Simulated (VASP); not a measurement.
# Si2Ni: free energy against electron temperature

Wanted: TS, pressure and Fermi level of Si2Ni against the smearing width, on one dense mesh.

Method: PBEsol, no spin polarisation; plane waves and PAW (Si, Ni), in the first sound run; inputs show where later runs differ, in VASP 6.6.1.

The database entry behind the starting cell differs from later determinations by our own check (0.1 to 0.3 % short, probably kX units), so it need not match the best structure at ambient conditions.

### 1. Set-up

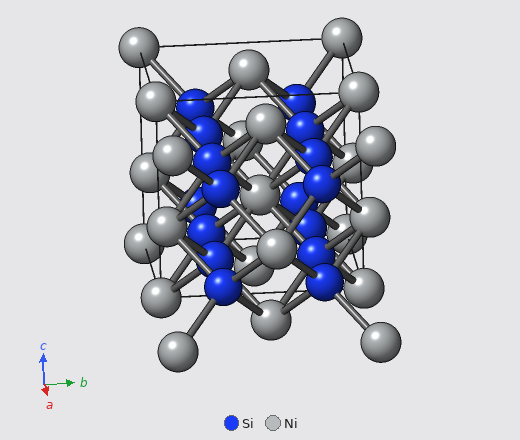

Start, viewed slightly off an axis; silicon blue, nickel light grey. 2×1×1 cells are drawn. This picture shows the conventional cell, with its axes. Some periodic images of atoms are drawn too.

As a file:

```cif
data_structure
_symmetry_space_group_name_H-M 'P 1'
_symmetry_Int_Tables_number 1
_cell_length_a 3.8148
_cell_length_b 3.8148
_cell_length_c 3.8148
_cell_angle_alpha 60.000
_cell_angle_beta 60.000
_cell_angle_gamma 60.000
_cell_volume 39.26
loop_
_atom_site_label
_atom_site_type_symbol
_atom_site_fract_x
_atom_site_fract_y
_atom_site_fract_z
_atom_site_occupancy
Si1 Si 0.25000 0.25000 0.25000 1
Si2 Si 0.75000 0.75000 0.75000 1
Ni3 Ni 0.00000 0.00000 0.00000 1
```

### 2. Relax the crystal, PBEsol

The cell is relaxed and then held.

Level: PBEsol, no spin polarisation; plane waves and PAW (Si, Ni).

Contents of INCAR:

```
SYSTEM = Si2Ni
PREC = Accurate
ENCUT = 450
EDIFF = 1E-07
NELM = 120
ISMEAR = 1
SIGMA = 0.15
LREAL = .FALSE.
ALGO = Normal
GGA = PS
NBANDS = 15
LASPH = .TRUE.
LORBIT = 11
LWAVE = .FALSE.
LCHARG = .FALSE.
KPAR = 8
IBRION = 2
NSW = 40
ISIF = 3
EDIFFG = -0.005
POTIM = 0.4
```

Contents of POSCAR:

```
Si2Ni
1.0
    0.0000000000      2.6975000000      2.6975000000
    2.6975000000      0.0000000000      2.6975000000
    2.6975000000      2.6975000000      0.0000000000
Si Ni
2 1
Direct
    0.2500000000      0.2500000000      0.2500000000
    0.7500000000      0.7500000000      0.7500000000
    0.0000000000      0.0000000000      0.0000000000
```

Contents of KPOINTS:

```
Automatic mesh
0
Gamma
14 14 14
0 0 0
```

The projector-augmented-wave data sets are Si and Ni (PBE family, release 64).

The run is started by

```
$ mpirun -np 8 vasp_std
```

Log:

```text
[banner, memory and clock lines left out]
running    8 mpi-ranks, on    1 nodes
[...]
|                                                                             |
|           W    W    AA    RRRRR   N    N  II  N    N   GGGG   !!!           |
|           W    W   A  A   R    R  NN   N  II  NN   N  G    G  !!!           |
|           W    W  A    A  R    R  N N  N  II  N N  N  G       !!!           |
|           W WW W  AAAAAA  RRRRR   N  N N  II  N  N N  G  GGG   !            |
|           WW  WW  A    A  R   R   N   NN  II  N   NN  G    G                |
|           W    W  A    A  R    R  N    N  II  N    N   GGGG   !!!           |
|                                                                             |
|     For optimal performance we recommend to set                             |
|       NCORE = 2 up to number-of-cores-per-socket                            |
|     NCORE specifies how many cores store one orbital (NPAR=cpu/NCORE).      |
|     This setting can greatly improve the performance of VASP for DFT.       |
[...]
DAV:   5    -0.189817953678E+02    0.38864E-05   -0.93305E-06  4254   0.675E-02    0.505E-03
DAV:   6    -0.189817954125E+02   -0.44704E-07   -0.13124E-06  4509   0.107E-02    0.145E-03
DAV:   7    -0.189817954052E+02    0.72750E-08   -0.27679E-08  1889   0.209E-03
   2 F= -.18981795E+02 E0= -.18981786E+02  d E =-.248519E-04
 trial-energy change:   -0.000025  1 .order   -0.000021   -0.000104    0.000061
 step:   0.6584(harm=  0.6295)  dis= 0.00000  next Energy=   -18.981806 (dE=-0.351E-04)
[...]
N       E                     dE             d eps       ncg     rms          rms(c)
DAV:   1    -0.189819436163E+02   -0.14820E-03   -0.10611E-03  3435   0.668E-01    0.113E-01
DAV:   2    -0.189822445785E+02   -0.30096E-03   -0.24736E-03  3802   0.128E+00    0.182E-01
DAV:   3    -0.189818081650E+02    0.43641E-03   -0.11516E-03  3704   0.883E-01    0.182E-02
DAV:   4    -0.189818044180E+02    0.37470E-05   -0.21722E-05  3218   0.415E-02    0.468E-03
DAV:   5    -0.189818042890E+02    0.12892E-06   -0.91583E-07  4413   0.176E-02    0.164E-03
DAV:   6    -0.189818042916E+02   -0.25686E-08   -0.79489E-08  1812   0.298E-03
   3 F= -.18981804E+02 E0= -.18981796E+02  d E =-.337382E-04
[...]
reached required accuracy - stopping structural energy minimisation
```

Run time: 18 s. Hardware: 8 MPI ranks of Intel Xeon Platinum 8375C at 2.90GHz (Ice Lake), shared host; peak memory 1.6 GiB; 2.3 min of CPU time.

Lines that name or quote the potential files are left out of all logs, and their timing lines are given in words.

OUTCAR, selected parts (step 2):

```text
  Total        0.0016205      0.0016205      0.0016205     -0.0000000      0.0000000     -0.0000000
  in kB        0.0662227      0.0662227      0.0662227     -0.0000000      0.0000000     -0.0000000
  external PRESSURE =       0.0662227 kB  Pullay stress =       0.0000000 kB

 POSITION                                       TOTAL-FORCE (eV/Angst)
 -----------------------------------------------------------------------------------
      1.34816      1.34816      1.34816         0.000000      0.000000      0.000000
      4.04447      4.04447      4.04447        -0.000000     -0.000000     -0.000000
     -0.00000      0.00000      0.00000         0.000000      0.000000      0.000000
 -----------------------------------------------------------------------------------
    total drift:                               -0.000000     -0.000000      0.000000

  FREE ENERGIE OF THE ION-ELECTRON SYSTEM (eV)
  ---------------------------------------------------
  free  energy   TOTEN  =       -18.9818042916 eV

  energy  without entropy=      -18.9817795063  energy(sigma->0) =      -18.98179603

 reached required accuracy - stopping structural energy minimisation

[... 3 further parts left out ...]
[key lines of the parts left out:]
E-fermi :  10.5250
```

Read from the output:

```
energy(sigma→0) of the program : -18.9818 eV
stress, compression positive   : xx, yy, zz 0.01, 0.01, 0.01 GPa
volume                         : 39.205 Å³
ionic steps                    : 3
```

### 3. Tetrahedra, PBEsol

Tetrahedra give the density of states at the Fermi level without smearing.

Level: PBEsol, no spin polarisation; plane waves and PAW (Si, Ni).

Contents of INCAR:

```
SYSTEM = Si2Ni
PREC = Accurate
ENCUT = 450
EDIFF = 1E-08
NELM = 100
ISMEAR = -5
SIGMA = 0.15
LREAL = .FALSE.
ALGO = Normal
GGA = PS
NBANDS = 33
LASPH = .TRUE.
LORBIT = 11
LWAVE = .FALSE.
LCHARG = .FALSE.
KPAR = 2
ISIF = 2
NEDOS = 3001
```

Contents of POSCAR:

```
Si2Ni
1.0
    0.0000000000      2.6963158425      2.6963158425
    2.6963158425      0.0000000000      2.6963158425
    2.6963158425      2.6963158425      0.0000000000
Si Ni
2 1
Direct
    0.2500000000      0.2500000000      0.2500000000
    0.7500000000      0.7500000000      0.7500000000
    0.0000000000      0.0000000000      0.0000000000
```

Contents of KPOINTS:

```
Automatic mesh
0
Gamma
20 20 20
0 0 0
```

The run is started by

```
$ mpirun -np 2 vasp_std
```

Log:

```text
[banner, memory and clock lines left out]
running    2 mpi-ranks, on    1 nodes
[...]
[... a notice as in an earlier step ...]

 LDA part: xc-table for (Slater+PW92), standard interpolation
 POSCAR, INCAR and KPOINTS ok, starting setup
[...]
entering main loop
       N       E                     dE             d eps       ncg     rms          rms(c)
DAV:   1     0.738905241723E+02    0.73891E+02   -0.57287E+03 17376   0.499E+02
DAV:   2    -0.144520665897E+02   -0.88343E+02   -0.76468E+02 18115   0.135E+02
DAV:   3    -0.211676760191E+02   -0.67156E+01   -0.64644E+01 20779   0.357E+01
DAV:   4    -0.212633424751E+02   -0.95666E-01   -0.95494E-01 19665   0.405E+00
[...]
DAV:  16    -0.189815560816E+02   -0.32848E-07   -0.25942E-09 11390   0.200E-04    0.110E-04
DAV:  17    -0.189815560661E+02    0.15551E-07   -0.15236E-10 10289   0.879E-05    0.633E-05
DAV:  18    -0.189815560647E+02    0.13392E-08   -0.43690E-11  9742   0.321E-05
   1 F= -.18981556E+02 E0= -.18981556E+02  d E =0.000000E+00
|                                                                             |
|           W    W    AA    RRRRR   N    N  II  N    N   GGGG   !!!           |
|           W    W   A  A   R    R  NN   N  II  NN   N  G    G  !!!           |
|           W    W  A    A  R    R  N N  N  II  N N  N  G       !!!           |
|           W WW W  AAAAAA  RRRRR   N  N N  II  N  N N  G  GGG   !            |
|           WW  WW  A    A  R   R   N   NN  II  N   NN  G    G                |
|           W    W  A    A  R    R  N    N  II  N    N   GGGG   !!!           |
|                                                                             |
|     Tetrahedron method does not include variations of the Fermi             |
|     occupations, so forces and stress will be inaccurate. We suggest        |
|     using a different smearing scheme ISMEAR = 1 or 2 for metals in         |
|     relaxations.                                                            |
|                                                                             |
```

It took 2.6 min on 2 MPI ranks; peak memory 0.62 GiB; 5.2 min of CPU time.

From OUTCAR (step 3):

```text
  Total       -0.0535349     -0.0535349     -0.0535349      0.0000000      0.0000000      0.0000000
  in kB       -2.1877880     -2.1877880     -2.1877880      0.0000000      0.0000000      0.0000000
  external PRESSURE =      -2.1877880 kB  Pullay stress =       0.0000000 kB

 POSITION                                       TOTAL-FORCE (eV/Angst)
 -----------------------------------------------------------------------------------
      1.34816      1.34816      1.34816         0.000000      0.000000      0.000000
      4.04447      4.04447      4.04447         0.000000     -0.000000     -0.000000
      0.00000      0.00000      0.00000        -0.000000      0.000000      0.000000
 -----------------------------------------------------------------------------------
    total drift:                               -0.000000     -0.000000      0.000000

  FREE ENERGIE OF THE ION-ELECTRON SYSTEM (eV)
  ---------------------------------------------------
  free  energy   TOTEN  =       -18.9815560647 eV

  energy  without entropy=      -18.9815560647  energy(sigma->0) =      -18.98155606

[... 3 further parts left out ...]
[key lines of the parts left out:]
E-fermi :  10.4849
```

Read from the output:

```
energy(sigma→0) of the program : -18.9816 eV
```

The run ends at a pressure of -0.22 GPa.

### 4. Electron temperature, PBEsol

One member in full: SIGMA = 0.3 eV.

Level: PBEsol, no spin polarisation; plane waves and PAW (Si, Ni).

INCAR, as its differences from that of step 3:

```diff
@@ -5,4 +5,4 @@
 NELM = 100
-ISMEAR = -5
-SIGMA = 0.15
+ISMEAR = -1
+SIGMA = 0.3
 LREAL = .FALSE.
@@ -17,2 +17 @@
 ISIF = 2
-NEDOS = 3001
```

POSCAR is that of step 3.

KPOINTS is that of step 3.

The run is started by

```
$ mpirun -np 2 vasp_std
```

Log:

```text
[... set-up lines as in an earlier step ...]
 entering main loop
       N       E                     dE             d eps       ncg     rms          rms(c)
DAV:   1     0.736640765508E+02    0.73664E+02   -0.57287E+03 17376   0.499E+02
DAV:   2    -0.145469268367E+02   -0.88211E+02   -0.76094E+02 18115   0.135E+02
DAV:   3    -0.212654430368E+02   -0.67185E+01   -0.64539E+01 20779   0.356E+01
DAV:   4    -0.213614189142E+02   -0.95976E-01   -0.95802E-01 19665   0.405E+00
[...]
DAV:  15    -0.191106202748E+02   -0.34456E-07   -0.12332E-08 19687   0.149E-03    0.287E-04
DAV:  16    -0.191106202878E+02   -0.12968E-07   -0.17276E-09 11443   0.262E-04    0.113E-04
DAV:  17    -0.191106202852E+02    0.26282E-08   -0.44529E-10 10317   0.133E-04
   1 F= -.19110620E+02 E0= -.18980598E+02  d E =-.260044E+00
```

Wall time 2.6 min (2 MPI ranks); peak memory 0.61 GiB.

OUTCAR, selected parts (step 4):

```text
  LATTYP: Found a face centered cubic cell.
 ALAT       =     5.3926316850

 Subroutine GETGRP returns: Found 48 space group operations
 (whereof 48 operations were pure point group operations)

The static configuration has the point symmetry O_h .

 Found    256 irreducible k-points:

   dimension x,y,z NGX =    28 NGY =   28 NGZ =   28
   dimension x,y,z NGXF=    56 NGYF=   56 NGZF=   56

   ENCUT  =  450.0 eV  33.07 Ry    5.75 a.u.   6.60  6.60  6.60*2*pi/ulx,y,z

   NELECT =      18.0000    total number of electrons

 E-fermi :  10.3869

 k-point     1 :       0.0000    0.0000    0.0000
  band No.  band energies     occupation
    ...
      3       5.1959      2.00000
      4       5.1959      2.00000
      5       6.8960      1.99998
      6       6.8960      1.99998
      7      10.2608      1.20720
      8      12.1890      0.00491
      9      12.1890      0.00491
     10      12.1890      0.00491
     11      12.7074      0.00087
     12      12.7074      0.00087
    ...

 k-point     2 :       0.0500    0.0000    0.0000
  band No.  band energies     occupation
    ...
      3       5.2079      2.00000
      4       5.2079      2.00000
      5       6.8886      1.99998
      6       6.8886      1.99998
      7      10.2216      1.26873
      8      11.5768      0.03719
      9      11.9263      0.01175
     10      11.9263      0.01175
     11      12.9821      0.00035
     12      12.9821      0.00035
    ...

  Total        0.1051642      0.1051642      0.1051642     -0.0000000      0.0000000     -0.0000000
  in kB        4.2977026      4.2977026      4.2977026     -0.0000000      0.0000000     -0.0000000
  external PRESSURE =       4.2977026 kB  Pullay stress =       0.0000000 kB

 POSITION                                       TOTAL-FORCE (eV/Angst)
 -----------------------------------------------------------------------------------
      1.34816      1.34816      1.34816        -0.000000     -0.000000     -0.000000
      4.04447      4.04447      4.04447         0.000000      0.000000      0.000000
      0.00000      0.00000      0.00000         0.000000     -0.000000      0.000000
 -----------------------------------------------------------------------------------
    total drift:                               -0.000000     -0.000000      0.000000

  FREE ENERGIE OF THE ION-ELECTRON SYSTEM (eV)
  ---------------------------------------------------
  free  energy   TOTEN  =       -19.1106202852 eV

  energy  without entropy=      -18.8505764111  energy(sigma->0) =      -18.98059835

 total charge
# of ion       s       p       d       tot
------------------------------------------
    1        0.741   0.847   0.000   1.588
    2        0.741   0.847   0.000   1.588
    3        0.570   0.811   8.462   9.843
--------------------------------------------------
tot          2.052   2.505   8.462  13.018

[... 2 parts as in an earlier step ...]

[... 7 further parts left out ...]
```

Numbers from this step:

| Quantity | Value |
| --- | --- |
| energy(sigma→0) of the program | -18.9806 eV |
| stress, compression positive | xx, yy, zz 0.43, 0.43, 0.43 GPa |

The run ends at a pressure of 0.43 GPa.

### 5. The table

Notes on database entries: that of Fm-3m Si2Ni differs from later determinations by our own check (0.1 to 0.3 % short, probably kX units).

The other members went through these steps as far as the tables show, on the same mesh; 6 runs are not shown. The session took 0.71 core hours (wall time by ranks) on a shared machine.

```csv
width kT (eV),temperature (K),free energy less that of the narrowest width (meV/atom),TS (meV/atom),pressure (GPa),shift of the Fermi level (eV)
0.025,290,0.000,0.708,-0.138,0.000
0.050,580,-0.983,2.532,-0.136,-0.009
0.075,870,-2.541,5.554,-0.117,-0.014
0.100,1160,-4.686,9.750,-0.094,-0.019
0.150,1741,-10.720,21.562,-0.036,-0.034
0.200,2321,?,?,0.063,-0.054
0.300,3481,-42.908,86.681,0.430,-0.099
```

### 6. The Sommerfeld expansion

At low temperature TS = (π²/3) g (kT)², so TS, twice the difference of energy(sigma→0) and the free energy, over (π²/3)(kT)² is an effective density of states: 0.344, 0.308, 0.300, 0.296, 0.291, 0.293 states/eV/atom in the rows shown.

Fitting a parabola to the 6 known rows (σ: width in eV) gives g = 1.709 σ² − 0.6972 σ + 0.3494 in states/eV/atom; the residuals are 0.0078 states/eV/atom r.m.s.

For the withheld row, σ = 0.2, the fit gives 0.278 states/eV/atom.

### 7. Checking the prediction

The calculation gives 0.289 states/eV/atom, so the prediction is 0.011 states/eV/atom too low, within twice the residual of the fit.

The parabola in σ is an empirical guide, not the expansion itself. Tetrahedra give g = 0.289 states/eV/atom at the Fermi level, the limit that the series should reach at zero width.

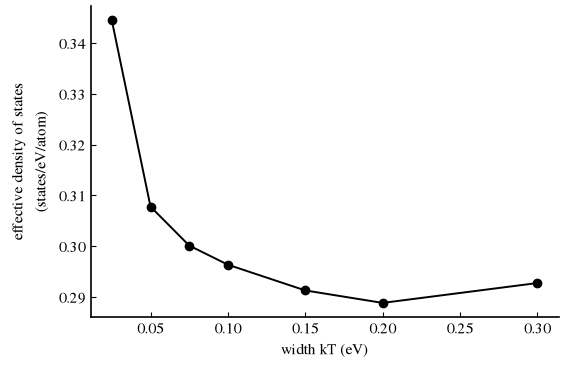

TS over (π²/3)(kT)² against the width.

### 8. Outcome

```json
{
  "density of states at the Fermi level, tetrahedra": "0.29 states/eV/atom",
  "Sommerfeld coefficient from it": "0.68 mJ per mole of atoms and K²",
  "pressure at the widest setting": "0.43 GPa",
  "error of the predicted g": "-0.011 states/eV/atom"
}
```

Against the tetrahedron value, the effective density of states stands at +19 % at 0.025 eV, +7 % at 0.05 eV, +3 % at 0.1 eV, +1 % at 0.3 eV. The leading term holds within a tenth at the widest setting. The narrowest row breaks the trend of the next ones, as mesh noise would; no test of the mesh was run. The bare coefficient lacks the electron-phonon enhancement of measured heat capacities.

[Lines on the potential files, build, host, timing and source positions are cut from VASP's logs without a mark.]

[Logs are printed without paths, hosts, clocks, repeated set-up lines and the standing remarks that a program may print on its own settings, such as how far it seeks lower states.]

[Hosts, paths, dates, database ids (printed as entryN), source tags and the programs' standing remarks are cut or masked in the printed files.]

[In band tables of VASP the shares of atoms and orbitals are scaled to a sum of 1 inside the atoms' spheres.]
